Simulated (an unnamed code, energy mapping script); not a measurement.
# CrSe2: J from the energies of magnetic orders

How strongly do the moments of CrSe2 couple under LDA+U (2.8 eV)? The plan is to run several orders and fit a Heisenberg model.

Main program and level: unnamed code; LDA with U = 2.8 eV on Cr d, ortho-atomic projectors, low accuracy preset; plane waves, U on orthogonalised atomic orbitals unless named otherwise, collinear spin, no spin–orbit coupling.

**1. The starting structure**

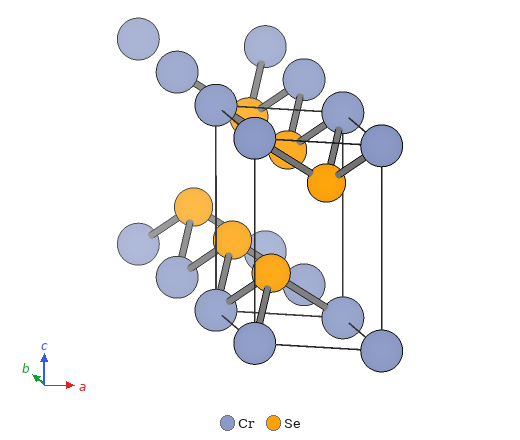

Start, viewed slightly off an axis; chromium light blue, selenium orange. 1×3×1 cells are drawn. Bonds to atoms that aren't drawn are left out. Some periodic images of atoms are drawn too.

Coordinates:

```cif
data_structure
_symmetry_space_group_name_H-M 'P 1'
_symmetry_Int_Tables_number 1
_cell_length_a 3.5281
_cell_length_b 3.5281
_cell_length_c 5.7730
_cell_angle_alpha 90.000
_cell_angle_beta 90.000
_cell_angle_gamma 120.000
_cell_volume 62.23
loop_
_atom_site_label
_atom_site_type_symbol
_atom_site_fract_x
_atom_site_fract_y
_atom_site_fract_z
_atom_site_occupancy
Cr1 Cr 0.00000 0.00000 0.00000 1
Se2 Se 0.66667 0.33333 0.75285 1
Se3 Se 0.33333 0.66667 0.24715 1
```

The cell comes from a database of computed structures, and need not be the one that the compound takes in experiment.

The U corrects the self-interaction that lets semilocal functionals spread d and f electrons too far. Its value here is typed, not computed. Settings are also changed on purpose: low accuracy preset.

**2. One set of occupation matrices for all orders**

A corrected shell can settle in several orbital fillings. One parallel run, with an occupation width a fifth wider than the orders use, therefore is to supply the occupation matrices. All orders start from them.

Contents of input.yaml:

```yaml
crystal:
  lattice:
    - [3.528065804, 0.0, 0.0]
    - [-1.764032902, 3.055394612, 0.0]
    - [0.0, 0.0, 5.773026863]
  atoms:
    - { symbol: Cr, position: [0.0, 0.0, 0.0], spin: 3.0 }
    - { symbol: Se, position: [0.666666667, 0.333333333, 0.75285101] }
    - { symbol: Se, position: [0.333333333, 0.666666667, 0.24714899] }
magnetization:
  spin_polarized: true
kpoints:
  mp_grid: { grid: [12, 12, 6] }
hamiltonian:
  xc: lda
  hubbard:
    sites: [{ species: Cr, l: d, u_eff: 2.8 }]
    projectors: ortho-atomic
scf:
  occupations: { method: fermi_dirac, width: 0.06 }
output:
  eigenvalues: true
accuracy: low
```

Run with:

```bash
dft run input.yaml --threads 4 --pin off --max-ram 8192MiB --backend cpu --events-out ev --progress --plain --runs-dir out
```

Numbers of over 12 decimals in the logs are rounded to 6 here.

The log of the run:

```text
Engine: dft, aarch64-unknown-linux-gnu
Pseudopotentials: kind: paw
Pseudopotential: Cr, paw, valence charge 14, recommended cutoff 420 eV (normal), Cr.paw
Pseudopotential: Se, paw, valence charge 16, recommended cutoff 420 eV (normal), Se.paw
Functional definition: SPW92
  exchange = slater_x
  correlation = pw_c
Crystal: 3 atoms, lattice volume = 62.231 Å³
Basis set: ecut = 420 eV, 1213 PW (Γ)
Bands: 30, of which v1, the nominal top of the filled ones, is band 23 counted from 1 (22 counted from 0)
Symmetry: 12 space group operations
Space group: P-3m1 (ITA 164), of the structure as read, at distance tolerance 4.0e-5 Å
Magnetic group: BNS 164.85 (UNI 1315), of the structure as read, at distance tolerance 4.0e-5 Å
k-points: 100 of 864
Non-local potential: Cr, projectors of the file, l = 0: 3, l = 1: 2, l = 2: 3, l = 3: 1
Non-local potential: Se, projectors of the file, l = 0: 2, l = 1: 2, l = 2: 3, l = 3: 1
PAW form: soft (Blöchl's): semilocal exchange-correlation on the pseudo side does not see the compensation charge
PAW frozen core: Cr, regenerated for the run's functional, and the local potential with it (the file was generated under x = pbe(κ = 0.804, μ = 0.219515), c = pbe(β = 0.066725))
PAW frozen core: Se, regenerated for the run's functional, and the local potential with it (the file was generated under x = pbe(κ = 0.804, μ = 0.219515), c = pbe(β = 0.066725))
PAW one-centre angular grid: Cr, 590 points (default); XC on 64 Gauss nodes
PAW one-centre angular grid: Se, 590 points (default); XC on 64 Gauss nodes
Initial density: superposition of atomic densities (chi_scale 0.1, normalization cell, long waves kept (reshape's long-wave potential 0.06 eV rms))
Starting moments: Σ|m| = 3 μB on 1 of 3 sites
Initial wavefunctions: pseudopotential atomic-orbital guess
Functional: x = slater, c = lda
SCF iter   1: F=—  HF=-14088.658346 eV  |F-HF|=—  |Δ(HF+E_count)|=         —  Δρ=3.13e-2 (↑3.13e-2 ↓2.45e-2)  dr2=2.10e0  dr2_m=2.23e-1  M=2.565 μB ∫|m|=3.644 μB  β_m=1.00  ethr=3.10e-3  ⟨swp⟩=5.4  Hψ=21807  notcnv=0
preconditioner: auto → Kerker (q_TF=auto, 2.594 Å⁻¹)  [metal: Δε(μ)=0.015 eV  Ē_g=9.497 eV  σ=0.060 eV  W_gap=0.06  n_scr=22 (ndim 8)  ℏωp=20.0 eV  f_vac=0.020  D(μ)=1.66/eV (n_scr^D=10)]
spin=Collinear: Kerker preconditioning applied to the charge; magnetization (m = ρ↑ − ρ↓) channel mixes plain (no charge-response kernel on spin).
SCF iter   2: F=—  HF=-14088.817186 eV  |F-HF|=—  |Δ(HF+E_count)|=   1.59e-1  Δρ=1.59e-2 (↑1.59e-2 ↓1.56e-2)  dr2=1.39e0  dr2_m=8.28e-3  M=2.495 μB ∫|m|=3.881 μB  β_m=1.00  ethr=3.10e-3  ⟨swp⟩=2.0  Hψ=8614  notcnv=0  defer=320
[...]
SCF iter  10: F=—  HF=-14088.568514 eV  |F-HF|=—  |Δ(HF+E_count)|=   1.34e-4  Δρ=1.52e-4 (↑4.93e-5 ↓1.52e-4)  dr2=5.05e-5  dr2_m=3.11e-6  M=2.528 μB ∫|m|=3.813 μB  β_m=0.90  ethr=8.15e-7  ⟨swp⟩=2.2  Hψ=8050  notcnv=0  defer=333
SCF iter  11: F=—  HF=-14088.568514 eV  |F-HF|=—  |Δ(HF+E_count)|=   3.11e-7  Δρ=1.96e-5 (↑1.96e-5 ↓1.95e-5)  dr2=4.17e-6  dr2_m=7.15e-9  M=2.527 μB ∫|m|=3.809 μB  β_m=0.95  ethr=1.10e-7  ⟨swp⟩=1.4  Hψ=6095  notcnv=0  defer=333
SCF iter  12: F=—  HF=-14088.568514 eV  |F-HF|=—  |Δ(HF+E_count)|=   6.05e-7  Δρ=1.48e-5 (↑1.48e-5 ↓8.68e-6)  dr2=1.04e-6  dr2_m=2.56e-8  M=2.527 μB ∫|m|=3.809 μB  β_m=0.98  ethr=9.07e-9  ⟨swp⟩=1.9  Hψ=6295  notcnv=0  defer=333
SCF iter  13: F=—  HF=-14088.568514 eV  |F-HF|=—  |Δ(HF+E_count)|=   2.05e-8  Δρ=2.52e-5 (↑2.52e-5 ↓7.57e-6)  dr2=8.94e-7  dr2_m=4.93e-8  M=2.528 μB ∫|m|=3.809 μB  β_m=0.99  ethr=2.26e-9  ⟨swp⟩=2.0  Hψ=6969  notcnv=0  defer=333
SCF iter  14: F=-14088.568514 eV  HF=-14088.568514 eV  |F-HF|=6.20e-9  |Δ(HF+E_count)|=   9.70e-8  Δρ=1.98e-6 (↑1.98e-6 ↓1.27e-6)  dr2=8.06e-9  dr2_m=1.43e-10  M=2.527 μB ∫|m|=3.809 μB  ethr=2.17e-10  ⟨swp⟩=6.0  Hψ=18271  notcnv=0
SCF 1 converged in 14 iterations: F = -14088.568514 eV  dr2 = 8.06e-9
[...]
SCF converged after 14 iterations
Magnetization: 2.5274 μB (24.2637 up, 21.7363 down)
Absolute magnetization: 3.7781 μB (∫|ρ↑−ρ↓|, with the PAW one-centre terms)
Spin contamination: 0.3991 ħ² per cell (⟨S²⟩ above its minimum at these occupations)
Per-site moments (μB) at R_I (Å): [(2.840077, 1.025860), (-0.223638, 1.025860), (-0.223638, 1.025860)]
Free energy (F): -14088.568514 eV
Harris-Foulkes:  -14088.568514 eV  (|F-HF|=6.20e-9)
Internal energy: -14088.551998 eV  (E = F + TS)
E sigma→0 (E₀):  -14088.560256 eV
Entropy (-TS):   -0.016516 eV (-5.505 meV/atom)
Fermi energy:    9.116201 eV
--- Per-component energies (eV) ---
  E_band       = -998.354380
  E_kinetic    = 579.815133
  E_local      = -6666.852842  (includes V_loc(G=0)·N_el)
  E_nonlocal   = -1090.631685
  E_hartree    = 3186.369409
  E_xc         = -344.428229
  E_vxc        = -373.019944  (∫ρ·V_xc dr)
  E_hubbard    = 1.780674  (on-site DFT+U / exact-exchange correction)
  E_vhub       = -3.289860  (the Hubbard potential's part of the band-sum identity)
  E_paw        = -4797.785827  (= ΣΔE_a)
  E_vpaw       = 182.884543  (= ΣTr[D̂ρ^β])
  E_aug_tail   = -0.000888  (compensation charges beyond the density's cutoff)
  E_ewald      = -4961.617592
  E_core_change = 4.799849  (= ΣΔE_core)
  E_smearing   = -0.016516  (= −TS)
  E_closure    = -0.000000  (closes the sum)
  Σ components = -14088.568514   (vs F -14088.568514, Δ=0.00e0)
--- Band table (eV; the first three rows and the last of 200) ---
  k-point 0 ↑: bands = [... 19 lower, 7.3358, 7.3358, 7.8008, 10.0897, 10.0897, 10.2177, 11.9898, 11.9898, ... 3 higher]
  k-point 1 ↑: bands = [... 19 lower, 7.3334, 7.3334, 7.7466, 9.7603, 10.0299, 10.0299, 12.0734, 12.0734, ... 3 higher]
  k-point 2 ↑: bands = [... 19 lower, 7.3286, 7.3286, 7.5119, 8.9895, 9.9208, 9.9208, 12.2326, 12.2326, ... 3 higher]
  k-point 99 ↓: bands = [... 19 lower, 6.2880, 8.0009, 8.0009, 12.3681, 12.5767, 12.5767, 13.4036, 13.4036, ... 3 higher]
Occupation matrices written to <dir>
```

Wall time 13 s (4 threads of Arm Neoverse N1, shared host); peak memory 0.6 GiB.

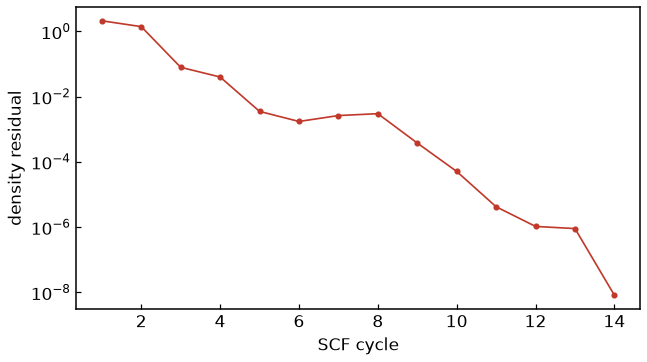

Residual by cycle in this run.

The run finished with changed settings (acc = "low"); it serves as a test.

**3. Order 1: parallel, cell A of 6 atoms**

The parallel order is the zero of energy for this cell and mesh.

Contents of input.yaml:

```yaml
crystal:
  lattice:
    - [-3.528065804, 0.0, 0.0]
    - [0.0, 6.110789224, 0.0]
    - [1.764032902, -3.055394612, -5.773026863]
  atoms:
    - { symbol: Cr, position: [0.0, 0.0, 0.0], spin: 3.0 }
    - { symbol: Cr, position: [0.5, 0.5, 0.0], spin: 3.0 }
    - { symbol: Se, position: [0.123574494, 0.790241162, 0.24714899] }
    - { symbol: Se, position: [0.623574495, 0.290241162, 0.24714899] }
    - { symbol: Se, position: [0.876425505, 0.209758838, 0.75285101] }
    - { symbol: Se, position: [0.376425505, 0.709758838, 0.75285101] }
magnetization:
  spin_polarized: true
kpoints:
  mp_grid: { grid: [11, 7, 11] }
hamiltonian:
  xc: lda
  hubbard:
    sites:
      - { species: Cr, l: d, u_eff: 2.8 }
      - { site: 0, l: d, u_eff: 2.8, starting_ns: [{ spin: up, occupation_matrix: cr1_major }, { spin: down, occupation_matrix: cr1_minor }] }
      - { site: 1, l: d, u_eff: 2.8, starting_ns: [{ spin: up, occupation_matrix: cr1_major }, { spin: down, occupation_matrix: cr1_minor }] }
    projectors: ortho-atomic
    occupation_matrices:
      cr1_major:
        matrix:
          - [0.953, 0.0, 0.0, 0.0, 0.0]
          - [0.0, 0.702, 0.0, 0.0, -0.165]
          - [0.0, 0.0, 0.702, -0.165, 0.0]
          - [0.0, 0.0, -0.165, 0.842, 0.0]
          - [0.0, -0.165, 0.0, 0.0, 0.842]
      cr1_minor:
        matrix:
          - [0.081, 0.0, 0.0, 0.0, 0.0]
          - [0.0, 0.23, 0.0, 0.0, 0.103]
          - [0.0, 0.0, 0.23, 0.103, 0.0]
          - [0.0, 0.0, 0.103, 0.157, 0.0]
          - [0.0, 0.103, 0.0, 0.0, 0.157]
scf:
  occupations: { method: fermi_dirac, width: 0.05 }
output:
  eigenvalues: true
accuracy: low
```

The log of the run:

```text
[...]
Crystal: 6 atoms, lattice volume = 124.462 Å³
Basis set: ecut = 420 eV, 2429 PW (Γ)
Bands: 59, of which v1, the nominal top of the filled ones, is band 46 counted from 1 (45 counted from 0)
Symmetry: 8 space group operations
[...]
k-points: 234 of 847
[...]
Starting moments: Σ|m| = 6 μB on 2 of 6 sites
[...]
SCF iter   1: F=—  HF=-28177.753862 eV  |F-HF|=—  |Δ(HF+E_count)|=         —  Δρ=3.39e-2 (↑3.39e-2 ↓2.47e-2)  dr2=4.01e0  dr2_m=5.16e-1  M=5.271 μB ∫|m|=7.011 μB  β_m=1.00  ethr=3.10e-3  ⟨swp⟩=6.0  Hψ=94058  notcnv=0  defer=94
[...]
SCF iter  15: F=-28177.130172 eV  HF=-28177.130172 eV  |F-HF|=9.79e-10  |Δ(HF+E_count)|=   8.08e-9  Δρ=8.53e-7 (↑8.53e-7 ↓1.87e-7)  dr2=9.89e-10  dr2_m=2.77e-10  M=5.046 μB ∫|m|=7.620 μB  ethr=8.37e-11  ⟨swp⟩=1.0  Hψ=57420  notcnv=0
SCF 1 converged in 15 iterations: F = -28177.130172 eV  dr2 = 9.89e-10
[...]
SCF converged after 15 iterations
an eigenvalue changed by more than its tolerance at an iteration that met the thresholds in force, so the SCF went on 1 time: the last check found none over its tolerance
Magnetization: 5.0461 μB (48.5231 up, 43.4769 down)
Absolute magnetization: 7.5586 μB (∫|ρ↑−ρ↓|, with the PAW one-centre terms)
[...]
Per-site moments (μB) at R_I (Å): [(2.839352, 1.025860), (2.839352, 1.025860), (-0.224751, 1.025860), (-0.224751, 1.025860), (-0.224751, 1.025860), (-0.224751, 1.025860)]
Free energy (F): -28177.130172 eV
[...]
Internal energy: -28177.105896 eV  (E = F + TS)
E sigma→0 (E₀):  -28177.118034 eV
Entropy (-TS):   -0.024276 eV (-4.046 meV/atom)
Fermi energy:    9.104275 eV
[...]
--- Specified on-site occupations, and those of the state reported ---
  electrons in the specified blocks: 9.7920 specified, 9.7872 found
  site 0 (l=d) ↑: largest change of an orbital's occupation 0.0011; electrons 4.0410 specified, 4.0393 found; spectral distance 0.0010
[...]
site 0 (l=d) ↓: largest change of an orbital's occupation 0.0007; electrons 0.8550 specified, 0.8543 found; spectral distance 0.0009
[...]
--- Band table (eV; the first three rows and the last of 468) ---
  k-point 0 ↑: bands = [... 42 lower, 7.7118, 7.8006, 8.0952, 8.3072, 8.4707, 10.0916, 10.0917, 10.2165, ... 9 higher]
  k-point 1 ↑: bands = [... 42 lower, 7.7119, 7.7858, 8.0763, 8.2758, 8.4258, 10.0651, 10.0722, 10.0723, ... 9 higher]
  k-point 2 ↑: bands = [... 42 lower, 7.7124, 7.7345, 8.0100, 8.1932, 8.3382, 9.6870, 10.0220, 10.0222, ... 9 higher]
  k-point 233 ↓: bands = [... 42 lower, 8.2635, 8.4743, 11.3029, 11.4540, 12.5434, 12.5768, 12.7778, 12.7947, ... 9 higher]
Occupation matrices written to <dir>
```

Wall time 2.3 min (4 threads); peak memory 2.6 GiB.

The run ends ferromagnetic.

**4. Compensated +− start in cell A (6 atoms)**

This order reverses 4 of the 6 neighbours at 3.53 Å, 2 of the 2 neighbours at 5.77 Å and 4 of the 6 neighbours at 6.11 Å, counted for an average magnetic atom.

input.yaml, as its differences from that of step 3:

```diff
@@ -7,3 +7,3 @@
     - { symbol: Cr, position: [0.0, 0.0, 0.0], spin: 3.0 }
-    - { symbol: Cr, position: [0.5, 0.5, 0.0], spin: 3.0 }
+    - { symbol: Cr, position: [0.5, 0.5, 0.0], spin: -3.0 }
     - { symbol: Se, position: [0.123574494, 0.790241162, 0.24714899] }
@@ -22,3 +22,3 @@
       - { site: 0, l: d, u_eff: 2.8, starting_ns: [{ spin: up, occupation_matrix: cr1_major }, { spin: down, occupation_matrix: cr1_minor }] }
-      - { site: 1, l: d, u_eff: 2.8, starting_ns: [{ spin: up, occupation_matrix: cr1_major }, { spin: down, occupation_matrix: cr1_minor }] }
+      - { site: 1, l: d, u_eff: 2.8, starting_ns: [{ spin: up, occupation_matrix: cr1_minor }, { spin: down, occupation_matrix: cr1_major }] }
     projectors: ortho-atomic
```

The log of the run:

```text
[...]
Crystal: 6 atoms, lattice volume = 124.462 Å³
Basis set: ecut = 420 eV, 2429 PW (Γ)
Bands: 59, of which v1, the nominal top of the filled ones, is band 46 counted from 1 (45 counted from 0)
Symmetry: 4 space group operations
[...]
k-points: 234 of 847
[...]
Starting moments: Σ|m| = 6 μB on 2 of 6 sites
Starting magnetic order: antiferromagnet; a translation exchanges its spin sublattices: spin-degenerate at every k-point
[...]
the translation (0.5, 0.5, 0) carries every atom to within crystal.symmetry.tolerance of an atom of its element with the starting moment reversed, but both spin channels are solved: the dense FFT box has an odd point count along it
SCF iter   1: F=—  HF=-28177.601062 eV  |F-HF|=—  |Δ(HF+E_count)|=         —  Δρ=2.93e-2 (↑2.93e-2 ↓2.93e-2)  dr2=3.79e0  dr2_m=4.90e-1  M=-0.000 μB ∫|m|=6.543 μB  β_m=1.00  ethr=3.10e-3  ⟨swp⟩=5.5  Hψ=90451  notcnv=0  defer=472
[...]
SCF iter  15: F=-28176.974119 eV  HF=-28176.974119 eV  |F-HF|=1.80e-9  |Δ(HF+E_count)|=   6.89e-8  Δρ=7.74e-7 (↑7.30e-7 ↓7.74e-7)  dr2=1.87e-9  dr2_m=2.40e-10  M=0.000 μB ∫|m|=6.722 μB  ethr=1.09e-10  ⟨swp⟩=7.7  Hψ=84696  notcnv=0
SCF 1 converged in 15 iterations: F = -28176.974119 eV  dr2 = 1.87e-9
[...]
SCF converged after 15 iterations
Magnetization: 0.0000 μB (46.0000 up, 46.0000 down)
Absolute magnetization: 6.7215 μB (∫|ρ↑−ρ↓|, with the PAW one-centre terms)
[...]
Per-site moments (μB) at R_I (Å): [(2.781028, 1.025860), (-2.781028, 1.025860), (0.033942, 1.025860), (-0.033941, 1.025860), (0.033942, 1.025860), (-0.033941, 1.025860)]
Free energy (F): -28176.974119 eV
[...]
Internal energy: -28176.950090 eV  (E = F + TS)
E sigma→0 (E₀):  -28176.962105 eV
Entropy (-TS):   -0.024029 eV (-4.005 meV/atom)
Fermi energy:    9.137052 eV
[...]
--- Specified on-site occupations, and those of the state reported ---
  electrons in the specified blocks: 9.7920 specified, 9.7810 found
[...]
--- Band table (eV; the first three rows and the last of 468) ---
  k-point 0 ↑: bands = [... 42 lower, 8.2756, 8.4328, 10.0027, 10.0035, 10.1207, 11.2048, 11.4402, 11.7580, ... 9 higher]
  k-point 1 ↑: bands = [... 42 lower, 8.2918, 8.3946, 9.9387, 9.9835, 9.9841, 11.2294, 11.4626, 11.7624, ... 9 higher]
  k-point 2 ↑: bands = [... 42 lower, 8.2868, 8.3086, 9.4938, 9.9334, 9.9338, 11.2919, 11.5071, 11.7508, ... 9 higher]
  k-point 233 ↓: bands = [... 42 lower, 7.8930, 7.9013, 8.2273, 8.5841, 8.6706, 11.0368, 11.4047, 12.2709, ... 9 higher]
Occupation matrices written to <dir>
```

Elapsed: 2.1 min, on 4 threads; peak memory 2.6 GiB; 8.2 min of CPU time.

The run ends antiferromagnetic, 77.96 meV a magnetic atom above the parallel order of its cell (energies taken at zero occupation width, not the printed F).

**5. Run 3 (parallel; cell B, 6 atoms)**

A new cell needs its own zero of energy.

This run holds the same structure in another cell (b 6.111 → 5.773 Å, c 6.766 → 6.111 Å, α 116.8 → 90.0°, β 105.1 → 90.0°).

Contents of input.yaml:

```yaml
crystal:
  lattice:
    - [-3.528065804, 0.0, 0.0]
    - [0.0, 0.0, -5.773026863]
    - [0.0, -6.110789224, 0.0]
  atoms:
    - { symbol: Cr, position: [0.5, 0.0, 0.5], spin: 3.0 }
    - { symbol: Cr, position: [0.0, 0.0, 0.0], spin: 3.0 }
    - { symbol: Se, position: [0.0, 0.24714899, 0.333333334] }
    - { symbol: Se, position: [0.499999999, 0.24714899, 0.833333334] }
    - { symbol: Se, position: [0.500000001, 0.75285101, 0.166666666] }
    - { symbol: Se, position: [0.0, 0.75285101, 0.666666666] }
magnetization:
  spin_polarized: true
kpoints:
  mp_grid: { grid: [10, 6, 6] }
hamiltonian:
  xc: lda
  hubbard:
    sites:
      - { species: Cr, l: d, u_eff: 2.8 }
      - { site: 0, l: d, u_eff: 2.8, starting_ns: [{ spin: up, occupation_matrix: cr1_major }, { spin: down, occupation_matrix: cr1_minor }] }
      - { site: 1, l: d, u_eff: 2.8, starting_ns: [{ spin: up, occupation_matrix: cr1_major }, { spin: down, occupation_matrix: cr1_minor }] }
    projectors: ortho-atomic
    occupation_matrices:
      cr1_major:
        matrix:
          - [0.953, 0.0, 0.0, 0.0, 0.0]
          - [0.0, 0.702, 0.0, 0.0, -0.165]
          - [0.0, 0.0, 0.702, -0.165, 0.0]
          - [0.0, 0.0, -0.165, 0.842, 0.0]
          - [0.0, -0.165, 0.0, 0.0, 0.842]
      cr1_minor:
        matrix:
          - [0.081, 0.0, 0.0, 0.0, 0.0]
          - [0.0, 0.23, 0.0, 0.0, 0.103]
          - [0.0, 0.0, 0.23, 0.103, 0.0]
          - [0.0, 0.0, 0.103, 0.157, 0.0]
          - [0.0, 0.103, 0.0, 0.0, 0.157]
scf:
  occupations: { method: fermi_dirac, width: 0.05 }
output:
  eigenvalues: true
accuracy: low
```

The log of the run:

```text
[...]
Crystal: 6 atoms, lattice volume = 124.462 Å³
Basis set: ecut = 420 eV, 2457 PW (Γ)
Bands: 59, of which v1, the nominal top of the filled ones, is band 46 counted from 1 (45 counted from 0)
Symmetry: 8 space group operations
[...]
k-points: 120 of 360
[...]
Starting moments: Σ|m| = 6 μB on 2 of 6 sites
[...]
k-point 0 ↑: bands = [... 42 lower, 7.7167, 7.7482, 7.8009, 7.9291, 8.2405, 10.0945, 10.0947, 10.2178, ... 9 higher]
  k-point 1 ↑: bands = [... 42 lower, 7.3570, 7.7563, 7.8269, 8.3297, 8.3922, 9.6662, 10.0105, 10.1729, ... 9 higher]
  k-point 2 ↑: bands = [... 42 lower, 7.2201, 7.6211, 8.0906, 8.6719, 8.8363, 8.9548, 9.7468, 9.7795, ... 9 higher]
  k-point 119 ↓: bands = [... 42 lower, 8.4015, 8.4015, 11.2679, 11.2679, 12.5357, 12.5357, 12.8247, 12.8247, ... 9 higher]
Occupation matrices written to <dir>
[key lines of the parts left out:]
SCF converged after 14 iterations
Magnetization: 5.0169 μB (48.5085 up, 43.4915 down)
Free energy (F): -28177.133163 eV
Fermi energy:    9.103975 eV
```

It took 72 s on 4 threads; peak memory 1.5 GiB; 4.5 min of CPU time.

The run ends ferromagnetic. For each magnetic atom its energy differs from the parallel run of the first cell by -2.23 meV, an error that one common reference would have brought in.

[end of part 1 of 2]

[Logs and program files are shortened in this print: banners, set-up blocks, solver, clock and traceback lines can be left out without a mark of their own.]

[Logs are printed without paths, hosts, clocks, repeated set-up lines and the standing remarks that a program may print on its own settings, such as how far it seeks lower states.]

[Hosts, paths, dates, database ids (printed as entryN), source tags and the programs' standing remarks are cut or masked in the printed files.]

[Where a cell is said to come from a database of computed structures, the database is the Materials Project.]
